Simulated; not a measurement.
**Ti₇Ge₆: geometry relaxation (part 1 of 6)**

The run: geometry relaxation of Ti₇Ge₆ (interface cell, 52 atoms in the cell). Method and program: DFT PBE, scalar-relativistic, plane waves, PAW, no spin polarisation.

The structure derives from an entry of the Crystallography Open Database. It belongs to a series of runs on one base structure; here: film shifted by (0, 0) in the plane.

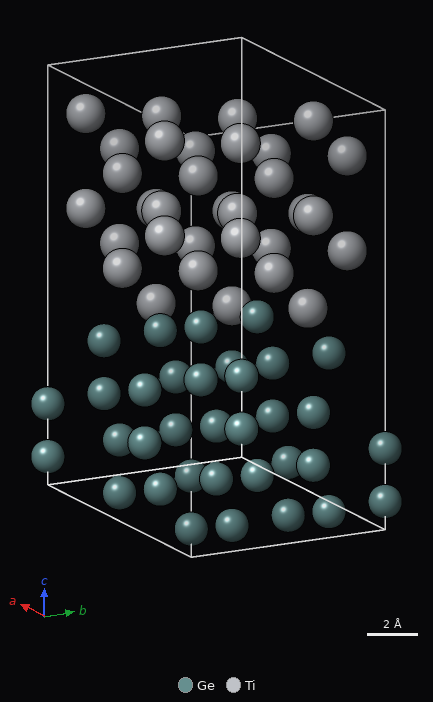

Figure 1. The starting structure (spheres-only view of the cell of the calculation, seen at an oblique angle). An atom can appear more than once, as a periodic image.

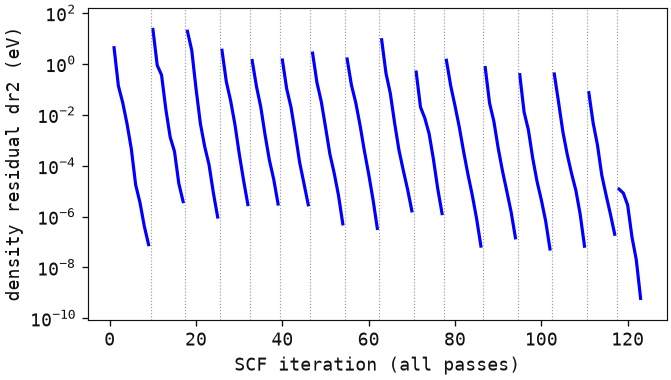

Figure 2. Convergence of the self-consistent field: density residual dr2 against the SCF iteration. The dotted lines part the SCF passes of the relaxation: geometry steps, rejected trials and re-solves on a re-selected basis. The 16 passes take 6 to 9 iterations each, 123 in all.

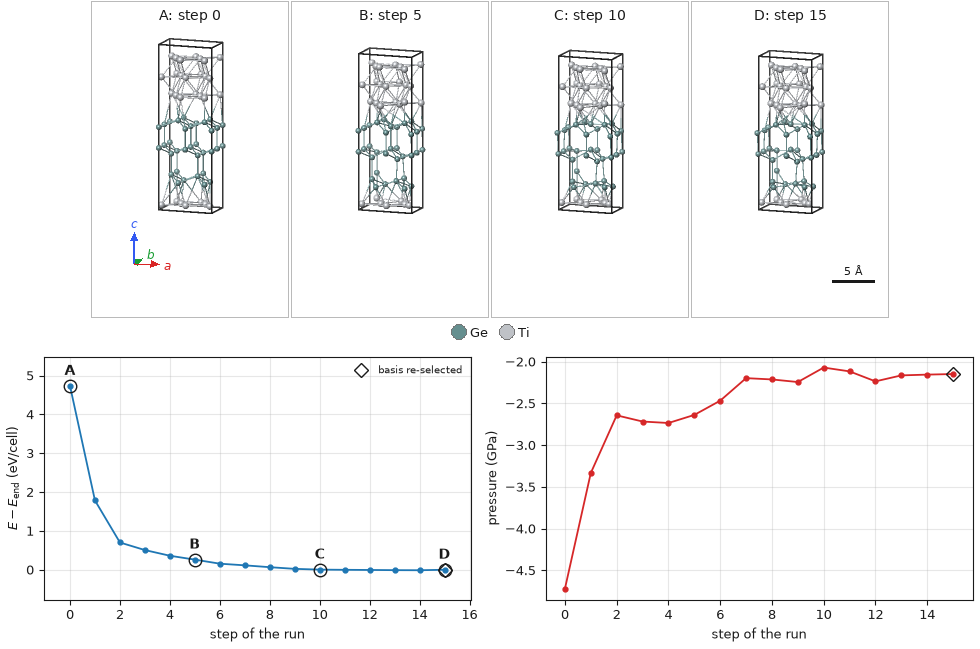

Figure 3. Frames of the relaxation (ball-and-stick view of the cell of the calculation (origin shifted), seen at an oblique angle) above the curves, on which the letters mark them (the first geometry is step 0 here and step 1 in the log).

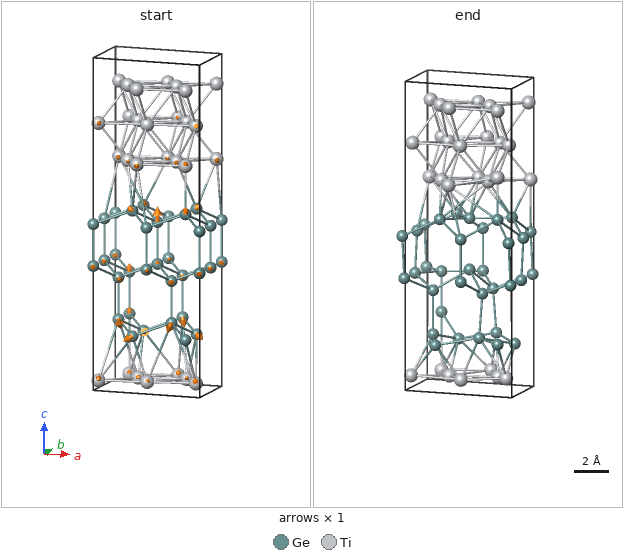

Figure 4. Before (left) and after (right) the relaxation, at one scale (ball-and-stick view of the cell of the calculation (origin shifted), seen at an oblique angle). The orange arrows give the displacements (without the part carried along by the change of the cell), at true length. Ge17 moves most relative to the cell: 0.94 Å. By element the largest moves are Ge 0.94 Å, Ti 0.35 Å. The volume changes by −7.1 %, with a = b stay at 8.147 Å, c 19.811 → 18.396 Å (−7.1 %). Among the contacts that change: Ge17–Ti26 4.115 → 2.858 Å, Ge5–Ti51 3.880 → 2.796 Å, Ge5–Ti46 3.880 → 2.918 Å, Ge5–Ti52 4.449 → 3.570 Å. New bonds form: Ge17–Ti26 (4.12 → 2.86 Å), Ge17–Ti28 (4.12 → 2.86 Å), Ge17–Ti31 (4.12 → 2.86 Å), Ge2–Ti48 (3.60 → 2.78 Å). Among the angles that change: Ge7–Ge3–Ti47 92.4° → 64.2°, Ge3–Ge7–Ge4 109.5° → 137.3°, Ge8–Ge3–Ti46 99.5° → 124.8°. Over 14 geometry steps the energy falls by 4.743 eV per cell of the calculation. The largest force component goes from 1.4 to 0.015 eV/Å. The pressure goes from −4.72 to −2.15 GPa. A last SCF at the same geometry on a re-selected plane-wave basis shifts the energy by +12.2 meV per cell of the calculation. (Atoms are counted from 1 in the order of the input.)

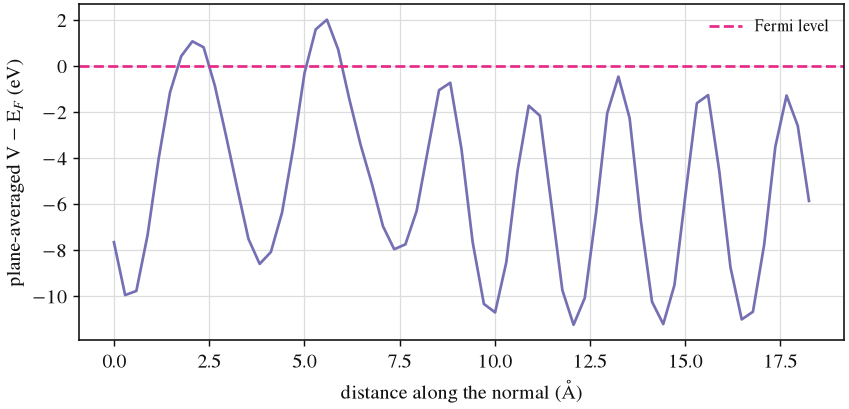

Figure 5. Plane average of the electrostatic potential energy of an electron across the cell, from the Fermi level.

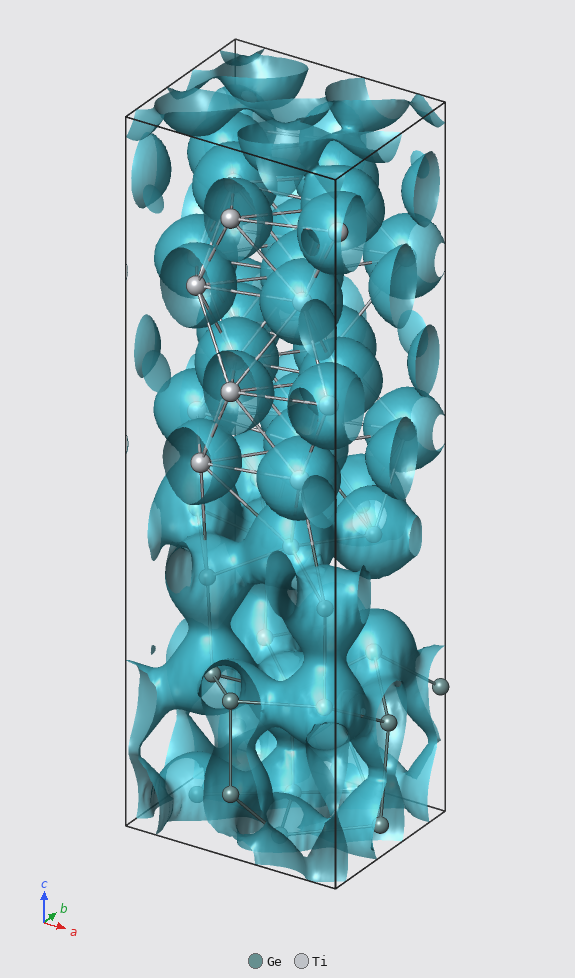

Figure 6. Isosurface of the valence charge density (pseudo) at 0.3 e/Å³ (cyan), seen slightly off an axis. Sticks mark near contacts. The outline is the calculation cell. At this value the density is joined into sheets; it holds about 80 % of the electrons treated as valence (semicore included). It is pinched off along the Ti–Ti (2.65 Å) contacts. On the grid the lowest density along these lines, outside the cores, is 0.47 e/Å³ (Ge–Ge, 2.42 Å), 0.36 e/Å³ (Ti–Ge, 2.51 Å), 0.22 e/Å³ (Ti–Ti, 2.65 Å) and 0.43 e/Å³ (Ge–Ge, 2.49 Å). The fields are those of the smooth PAW valence density.

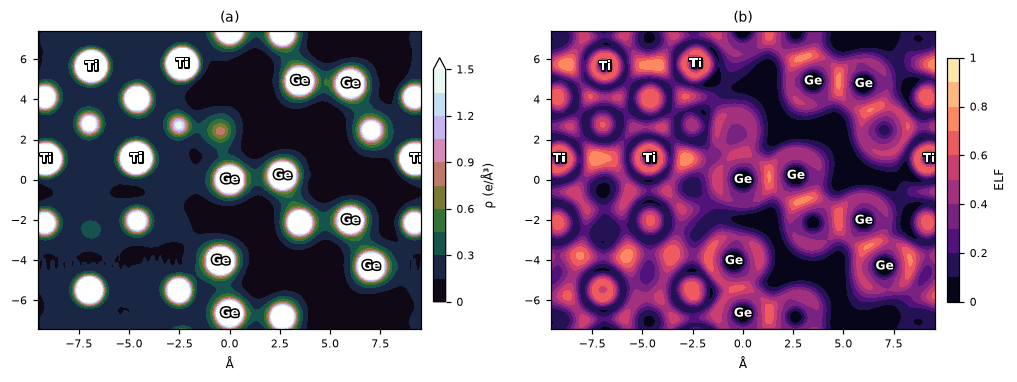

Figure 7. (a) valence charge density (pseudo); (b) ELF on the (110) plane of the calculation cell. Ge–Ge (2.50 Å): the density is about 0.45 e/Å³ at the midpoint; the ELF peaks at about 0.70 between the atoms. Ge–Ge (2.53 Å): ρ is about 0.48 e/Å³ halfway, with its minimum of 0.41 e/Å³ about 1.1 Å from Ge; the ELF peaks at about 0.75 between the atoms, which marks a shared electron pair. The density dies away to nearly zero in the voids.The strong features right at Ti lie inside the PAW spheres (semicore, d or f shells) and say nothing about bonding.

These pictures come from the run below.

## The input
```yaml
crystal:
  lattice:
    - [8.1473826552, 0.0, 0.0]
    - [-4.0736913276, 7.0558403537, 0.0]
    - [0.0, 0.0, 19.8108423319]
  atoms:
    - { symbol: Ge, position: [0.1666666667, 0.3333333333, 0.0252387047] }
    - { symbol: Ge, position: [0.6666666667, 0.3333333333, 0.0252387047] }
    - { symbol: Ge, position: [0.1666666667, 0.8333333333, 0.0252387047] }
    - { symbol: Ge, position: [0.6666666667, 0.8333333333, 0.0252387047] }
    - { symbol: Ge, position: [0.0, 0.5, 0.0672126272] }
    - { symbol: Ge, position: [0.5, 0.5, 0.0672126272] }
    - { symbol: Ge, position: [0.0, 1.0, 0.0672126272] }
    - { symbol: Ge, position: [0.5, 1.0, 0.0672126272] }
    - { symbol: Ge, position: [0.0, 0.5, 0.1931343946] }
    - { symbol: Ge, position: [0.5, 0.5, 0.1931343946] }
    - { symbol: Ge, position: [0.0, 1.0, 0.1931343946] }
    - { symbol: Ge, position: [0.5, 1.0, 0.1931343946] }
    - { symbol: Ge, position: [-0.1666666667, 0.6666666667, 0.2351083171] }
    - { symbol: Ge, position: [0.3333333333, 0.6666666667, 0.2351083171] }
    - { symbol: Ge, position: [-0.1666666667, 1.1666666667, 0.2351083171] }
    - { symbol: Ge, position: [0.3333333333, 1.1666666667, 0.2351083171] }
    - { symbol: Ge, position: [-0.1666666667, 0.6666666667, 0.3610300845] }
    - { symbol: Ge, position: [0.3333333333, 0.6666666667, 0.3610300845] }
    - { symbol: Ge, position: [-0.1666666667, 1.1666666667, 0.3610300845] }
    - { symbol: Ge, position: [0.3333333333, 1.1666666667, 0.3610300845] }
    - { symbol: Ge, position: [-0.3333333333, 0.8333333333, 0.403004007] }
    - { symbol: Ge, position: [0.1666666667, 0.8333333333, 0.403004007] }
    - { symbol: Ge, position: [-0.3333333333, 1.3333333333, 0.403004007] }
    - { symbol: Ge, position: [0.1666666667, 1.3333333333, 0.403004007] }
    - { symbol: Ti, position: [0.1666666667, 1.3333333333, 0.5483789462] }
    - { symbol: Ti, position: [0.0238095238, 1.619047619, 0.5483789462] }
    - { symbol: Ti, position: [0.3095238095, 1.0476190476, 0.5483789462] }
    - { symbol: Ti, position: [0.5952380952, 1.4761904762, 0.5483789462] }
    - { symbol: Ti, position: [0.4523809524, 0.7619047619, 0.5483789462] }
    - { symbol: Ti, position: [0.7380952381, 1.1904761905, 0.5483789462] }
    - { symbol: Ti, position: [-0.119047619, 0.9047619048, 0.5483789462] }
    - { symbol: Ti, position: [0.2142857143, 1.5714285714, 0.6613977565] }
    - { symbol: Ti, position: [0.0714285714, 0.8571428571, 0.6613977565] }
    - { symbol: Ti, position: [0.3571428571, 1.2857142857, 0.6613977565] }
    - { symbol: Ti, position: [0.6428571429, 0.7142857143, 0.6613977565] }
    - { symbol: Ti, position: [0.5, 1.0, 0.6613977565] }
    - { symbol: Ti, position: [0.7857142857, 1.4285714286, 0.6613977565] }
    - { symbol: Ti, position: [-0.0714285714, 1.1428571429, 0.6613977565] }
    - { symbol: Ti, position: [0.1666666667, 1.3333333333, 0.7744165667] }
    - { symbol: Ti, position: [0.0238095238, 1.619047619, 0.7744165667] }
    - { symbol: Ti, position: [0.3095238095, 1.0476190476, 0.7744165667] }
    - { symbol: Ti, position: [0.5952380952, 1.4761904762, 0.7744165667] }
    - { symbol: Ti, position: [0.4523809524, 0.7619047619, 0.7744165667] }
    - { symbol: Ti, position: [0.7380952381, 1.1904761905, 0.7744165667] }
    - { symbol: Ti, position: [-0.119047619, 0.9047619048, 0.7744165667] }
    - { symbol: Ti, position: [0.2142857143, 1.5714285714, 0.8874353769] }
    - { symbol: Ti, position: [0.0714285714, 0.8571428571, 0.8874353769] }
    - { symbol: Ti, position: [0.3571428571, 1.2857142857, 0.8874353769] }
    - { symbol: Ti, position: [0.6428571429, 0.7142857143, 0.8874353769] }
    - { symbol: Ti, position: [0.5, 1.0, 0.8874353769] }
    - { symbol: Ti, position: [0.7857142857, 1.4285714286, 0.8874353769] }
    - { symbol: Ti, position: [-0.0714285714, 1.1428571429, 0.8874353769] }
basis:
  ecutwfc: 420
kpoints:
  mp_grid: { grid: [6, 6, 2] }
hamiltonian:
  xc: pbe
scf:
  occupations: { method: gaussian, width: 0.1 }
output:
  forces: true
  stress: true
  eigenvalues: true
  populations: true
  write_density: true
  write_potential: true
  elf: true
  volumetric_format: npy
relax:
  adjacent_minimum: "off"
  f_tol: 0.02
  max_steps: 70
  cell: { fix: [a, b, gamma, alpha, beta], stress_tol: 0.15 }
```

Launch command:
```bash
dft run input.yaml --threads 8 --pin off --max-ram 20480MiB --backend cpu --events-out ev --progress --plain --runs-dir out
```

## The program's output
```
Engine: dft, x86_64-unknown-linux-gnu
Pseudopotentials: kind: paw
Pseudopotential: Ge, paw, valence charge 14, recommended cutoff 420 eV (normal), Ge.paw
Pseudopotential: Ti, paw, valence charge 12, recommended cutoff 420 eV (normal), Ti.paw
Functional definition: PBE
  parameter kappa = 0.804
  parameter beta = 0.06672455060314922
  exchange = pbe_x(kappa = kappa, mu = beta*pi^2/3)
  correlation = pbe_c(beta = beta)
Crystal: 52 atoms, lattice volume = 1138.859 Å³
Basis set: ecut = 420 eV, 22225 PW (Γ), exchange–correlation on 120×120×270 points (8 copies of the dense FFT grid, shifted against one another)
Bands: 404, of which v1, the nominal top of the filled ones, is band 336 counted from 1 (335 counted from 0)
Symmetry: 3 space group operations
Space group: P3 (ITA 143), of the structure as read, at distance tolerance 1.0e-4 Å
k-points: 16 of 72 (time reversal used)
Non-local potential: Ge, projectors of the file, l = 0: 2, l = 1: 2, l = 2: 3, l = 3: 1
Non-local potential: Ti, projectors of the file, l = 0: 3, l = 1: 2, l = 2: 3, l = 3: 1
PAW form: soft (Blöchl's): semilocal exchange-correlation on the pseudo side does not see the compensation charge
PAW one-centre angular grid: Ge, 590 points (default); XC on 64 Gauss nodes
PAW one-centre angular grid: Ti, 590 points (default); XC on 64 Gauss nodes
Initial density: superposition of atomic densities (neutral atoms: chi_scale 0, normalization atom), corrected by the library's trained network
Initial wavefunctions: pseudopotential atomic-orbital guess
Functional: x = pbe(κ = 0.804, μ = 0.2195149727645171), c = pbe(β = 0.06672455060314922)
SCF iter   1: F=—  HF=-173061.614695 eV  |F-HF|=—  |Δ(HF+E_count)|=         —  Δρ=5.62e-3  dr2=4.36e0  ethr=1.77e-3  ⟨swp⟩=8.0  Hψ=27154  notcnv=0
preconditioner: auto → LDOS  [metal: Δε(μ)=0.007 eV  Ē_g=4.172 eV  σ=0.100 eV  W_gap=0.04  n_scr=308 (ndim 8)  ℏωp=15.9 eV  f_vac=0.032  D(μ)=59.72/eV (n_scr^D=534)  β→1.0]
SCF iter   2: F=—  HF=-173061.495572 eV  |F-HF|=—  |Δ(HF+E_count)|=   1.19e-1  Δρ=2.55e-3  dr2=1.37e-1  ethr=6.49e-4  ⟨swp⟩=1.0  Hψ=7440  notcnv=0  defer=7
SCF iter   3: F=—  HF=-173061.484605 eV  |F-HF|=—  |Δ(HF+E_count)|=   1.10e-2  Δρ=1.37e-3  dr2=3.04e-2  ethr=2.05e-5  ⟨swp⟩=2.0  Hψ=11300  notcnv=0  defer=7
SCF iter   4: F=—  HF=-173061.478208 eV  |F-HF|=—  |Δ(HF+E_count)|=   6.40e-3  Δρ=3.45e-4  dr2=4.48e-3  ethr=4.53e-6  ⟨swp⟩=2.0  Hψ=8603  notcnv=0  defer=7
SCF iter   5: F=—  HF=-173061.478079 eV  |F-HF|=—  |Δ(HF+E_count)|=   1.28e-4  Δρ=1.26e-4  dr2=4.56e-4  ethr=6.67e-7  ⟨swp⟩=2.0  Hψ=7317  notcnv=0  defer=7
SCF iter   6: F=—  HF=-173061.478048 eV  |F-HF|=—  |Δ(HF+E_count)|=   3.15e-5  Δρ=3.00e-5  dr2=1.78e-5  ethr=6.79e-8  ⟨swp⟩=2.0  Hψ=9197  notcnv=0  defer=7
SCF iter   7: F=—  HF=-173061.478888 eV  |F-HF|=—  |Δ(HF+E_count)|=   8.40e-4  Δρ=1.33e-5  dr2=3.58e-6  ethr=2.65e-9  ⟨swp⟩=2.0  Hψ=9970  notcnv=0  defer=5
SCF iter   8: F=—  HF=-173061.478888 eV  |F-HF|=—  |Δ(HF+E_count)|=   8.66e-7  Δρ=4.46e-6  dr2=4.20e-7  ethr=5.33e-10  ⟨swp⟩=2.0  Hψ=7659  notcnv=0  defer=5
SCF iter   9: F=-173061.478888 eV  HF=-173061.478888 eV  |F-HF|=5.74e-8  |Δ(HF+E_count)|=   6.47e-8  Δρ=1.67e-6  dr2=7.85e-8  ethr=1.49e-11  ⟨swp⟩=14.8  Hψ=40208  notcnv=0
SCF 1 converged in 9 iterations: F = -173061.478888 eV  dr2 = 7.85e-8
  greatest PAW one-centre occupation: 0.999 electrons in one spin orbital (limit 2), on the Ti atom at site 38 (counted from 0), in its partial waves of l = 0
relax step   1: F+E_penalty+E_count = -173061.47888840 eV  Δ(F+E_penalty+E_count) = +0.000e0 eV  max|allowed force component| = 1.363e0 eV/Å  Δτ_max = 0.0000 Å  P = -4.719 GPa  Ω = 1138.859 Å³  fix = [a, b, alpha, beta, gamma]  reactions: a -5.018, b -5.018 GPa  (9 SCF iters, dr2 threshold 1.00e-7 eV, accepted)
Crystal: 52 atoms, lattice volume = 1099.690 Å³
Basis set: ecut = 420 eV, 21525 PW (Γ), exchange–correlation on 120×120×270 points (8 copies of the dense FFT grid, shifted against one another)
Initial density: handed on by an earlier stage of this run
Initial wavefunctions: those handed on with the density
SCF iter   1: F=—  HF=-173065.590382 eV  |F-HF|=—  |Δ(HF+E_count)|=         —  Δρ=1.54e-2  dr2=2.29e1  ethr=3.10e-3  ⟨swp⟩=10.1  Hψ=31184  notcnv=0
preconditioner: auto → LDOS  [metal: Δε(μ)=0.003 eV  Ē_g=4.187 eV  σ=0.100 eV  W_gap=0.01  n_scr=308 (ndim 8)  ℏωp=16.1 eV  f_vac=0.030  D(μ)=57.59/eV (n_scr^D=522)  β→1.0]
SCF iter   2: F=—  HF=-173064.520103 eV  |F-HF|=—  |Δ(HF+E_count)|=    1.07e0  Δρ=5.24e-3  dr2=8.90e-1  ethr=3.10e-3  ⟨swp⟩=2.0  Hψ=7843  notcnv=0  defer=422
SCF iter   3: F=—  HF=-173064.483187 eV  |F-HF|=—  |Δ(HF+E_count)|=   3.69e-2  Δρ=3.34e-3  dr2=3.69e-1  ethr=1.32e-4  ⟨swp⟩=2.0  Hψ=11408  notcnv=0  defer=536
SCF iter   4: F=—  HF=-173064.428341 eV  |F-HF|=—  |Δ(HF+E_count)|=   5.48e-2  Δρ=8.44e-4  dr2=1.63e-2  ethr=5.50e-5  ⟨swp⟩=2.0  Hψ=10650  notcnv=0  defer=536
SCF iter   5: F=—  HF=-173064.425924 eV  |F-HF|=—  |Δ(HF+E_count)|=   2.42e-3  Δρ=2.42e-4  dr2=1.33e-3  ethr=2.43e-6  ⟨swp⟩=2.0  Hψ=10773  notcnv=0  defer=536
SCF iter   6: F=—  HF=-173064.426479 eV  |F-HF|=—  |Δ(HF+E_count)|=   5.54e-4  Δρ=9.92e-5  dr2=3.63e-4  ethr=1.98e-7  ⟨swp⟩=2.0  Hψ=7919  notcnv=0  defer=536
SCF iter   7: F=—  HF=-173064.426478 eV  |F-HF|=—  |Δ(HF+E_count)|=   7.81e-7  Δρ=2.45e-5  dr2=2.01e-5  ethr=5.41e-8  ⟨swp⟩=2.0  Hψ=7417  notcnv=0  defer=536
SCF iter   8: F=-173064.426475 eV  HF=-173064.426478 eV  |F-HF|=3.33e-6  |Δ(HF+E_count)|=   1.89e-7  Δρ=1.00e-5  dr2=3.88e-6  ethr=7.74e-10  ⟨swp⟩=18.2  Hψ=60007  notcnv=0
SCF 2 converged in 8 iterations: F = -173064.426475 eV  dr2 = 3.88e-6
[... from here on the iterations of each SCF are left out, up to the last one ...]
relax step   2: F+E_penalty+E_count = -173064.42647477 eV  Δ(F+E_penalty+E_count) = -2.948e0 eV  max|allowed force component| = 8.691e-1 eV/Å  Δτ_max = 0.1948 Å  P = -3.333 GPa  Ω = 1099.690 Å³  energy of the carried Pulay correction = +4.528e-3 eV  fix = [a, b, alpha, beta, gamma]  reactions: a -4.610, b -4.610 GPa  (8 SCF iters, dr2 threshold 5.20e-6 eV, accepted)
[... from here on the SCF iterations and repeated set-up lines of each step are left out, up to the last step ...]
SCF 3 converged in 8 iterations: F = -173065.507889 eV  dr2 = 9.63e-7
```

The PBE cell relaxation behind this (52 atoms in its input) took 30 min of wall time on 8 threads of Intel Xeon 6975P-C (Granite Rapids), with a peak memory of 16 GiB. The host was shared, and the program was a development build.
